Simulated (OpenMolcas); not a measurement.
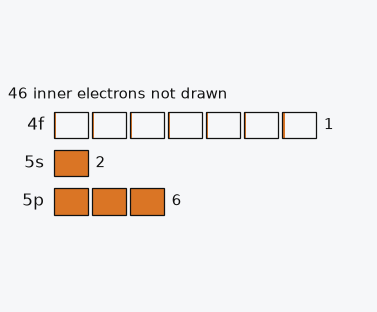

*The outer shells of the leading configuration of the lowest level: a box for each of the 2l + 1 orbitals, shaded by the share of the shell that is filled, with the electron count at the right.*

**Multiconfigurational calculation, with input and output: Pr⁴⁺**

Pr⁴⁺, among 6 point charges of −2 e at 2.53 Å, trigonal antiprism (D3d), axial distortion 1.03, whose field is part of the energies. Computed at this level: state-averaged SS-CASPT2, IPEA shift 0.25, imaginary shift 0.1 hartree, closed shells 5s 5p correlated, active space 1 electron in the shell 4f, basis ANO-RCC-VDZP, DKH2 scalar Hamiltonian, spin-orbit coupling by RASSI with atomic mean-field integrals (OpenMolcas).

### The input
```
&GATEWAY
Coord
1

Pr 0.0 0.0 0.0
Basis=ANO-RCC-VDZP
Group=XYZ
NoMove
AngMom=0.0 0.0 0.0
AMFI
XField
3 Angstrom 0
0.000000 2.106745 1.400901 -2.000000
1.824495 -1.053373 1.400901 -2.000000
1.824495 1.053373 -1.400901 -2.000000
&SEWARD
&RASSCF
FileOrb=start.orb
Symmetry=2
Spin=2
nActEl=1 0 0
Inactive=15 12
Ras2=0 7
CIRoot=7 7 1
SDav=7
CIMx=300
Iter=120 100
PrWF=0.3
OrbListing=Nothing
MaxOrb=0
>>> COPY $Project.JobIph JOB001
&RASSI
NrOfJobIphs=1 7
1 2 3 4 5 6 7
IphNames
JOB001
EJob
SpinOrbit
DIPRint=1.0
SOCoupling=1000.0
Subsets=2
Property=9
'ANGMOM' 1 'ANGMOM' 2 'ANGMOM' 3 'MLTPL  1' 1 'MLTPL  1' 2 'MLTPL  1' 3
'AMFI' 1 'AMFI' 2 'AMFI' 3
SOProperty=3
'ANGMOM' 1 'ANGMOM' 2 'ANGMOM' 3
>>> COPY JOB001 $Project.JobIph
&CASPT2
Multistate=7 1 2 3 4 5 6 7
NoMult
Frozen=14 9
IPEA=0.25
Imaginary=0.1
MaxIter=60
WThr=0.0 0.3 0.05
PrWF=0.5
NoMix
```

The file start.orb holds starting orbitals from an earlier step. A driver script formed the levels outside the program, from RASSI's spin-orbit matrix and the CASPT2 energies (for multi-state variants, the effective Hamiltonian), averaged over the components of each term or state. The log and the time are those of the CASPT2 step.

Hardware: 1 CPU thread, shared host.

### Log (extracts)
```
--- CASPT2 ---
Orbital specifications:
      -----------------------

      Symmetry species                           1   2
                                                ag  au
      Frozen orbitals                           14   9
      Inactive orbitals                          1   3
      Active orbitals                            0   7
      Secondary orbitals                        21  13
      Deleted orbitals                           0   0
      Number of basis functions                 36  32
Type of calculation                        SS-CASPT2
      Fock operator                              state-specific
      IPEA shift                                 0.25
      Real shift                                 0.00
      Imaginary shift                            0.10
      The input orbitals will be transformed to quasi-canonical
Reference energy:       -9237.1474242969
      E2 (Non-variational):      -0.1649049160
      Shift correction:          -0.0001430490
      E2 (Variational):          -0.1650479651
      Total energy:           -9237.3124722620
      Residual norm:              0.0000002362
      Reference weight:           0.95497
      Contributions to the CASPT2 correlation energy
      Active & Virtual Only:          0.0000000000
      One Inactive Excited:          -0.0209269657
      Two Inactive Excited:          -0.1439779503
Reference energy:       -9237.1461785110
      E2 (Non-variational):      -0.1652197896
      Shift correction:          -0.0001447451
      E2 (Variational):          -0.1653645347
      Total energy:           -9237.3115430457
      Residual norm:              0.0000002717
      Reference weight:           0.95474
      Contributions to the CASPT2 correlation energy
      Active & Virtual Only:         -0.0000000000
      One Inactive Excited:          -0.0212439457
      Two Inactive Excited:          -0.1439758438
::    CASPT2 Root  1     Total energy:  -9237.31247226
::    CASPT2 Root  2     Total energy:  -9237.31154305
::    CASPT2 Root  3     Total energy:  -9237.31155032
::    CASPT2 Root  4     Total energy:  -9237.30973101
::    CASPT2 Root  5     Total energy:  -9237.30947460
::    CASPT2 Root  6     Total energy:  -9237.30954381
::    CASPT2 Root  7     Total energy:  -9237.30867965
```

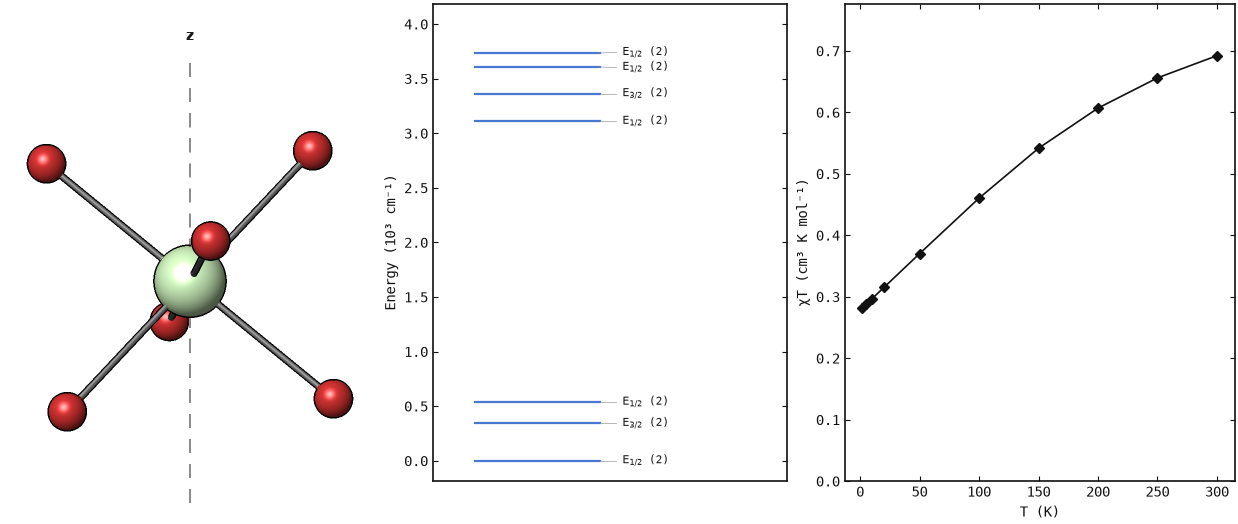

*Pr⁴⁺ (4f) among 6 point charges of −2 e at 2.53 Å, arranged as: trigonal antiprism (D3d), axial distortion 1.03, with its levels and susceptibility. Labels give the representation in O, Td, D4 or D3 as the site allows (double group for half-integer spin) where it could be assigned and, in brackets, the degeneracy; spin-free states, where drawn, share the zero of the spin-orbit levels. Powder susceptibility by Van Vleck's formula.*

The ground level is E₁/₂, a Kramers doublet, 100 % from states of spin multiplicity 2, effective J = 2.50, with |mJ| = 1/2 the largest share (84 %). Its principal g values are 0.11, 2.11 and 2.11, easy-plane. The next level lies at 342 cm⁻¹ (E₃/₂). The lowest J multiplet spreads over 536 cm⁻¹. χT is 0.282 cm³ K mol⁻¹ at 2 K and 0.692 at 300 K, an effective moment of 2.35 μB.

### Results in brief

```tsv
quantity	value
outcome	converged
energy of the lowest spin-free term	−9237.31247 hartree
energy of the lowest spin-orbit level	−9237.31999 hartree
CASPT2 correlation energy	−0.1650 hartree
largest spread among components of a term	15.2 cm⁻¹
lowest reference weight	0.955
wall time	3.1 s
```

### Notes

Caveats: point charges have no covalency.
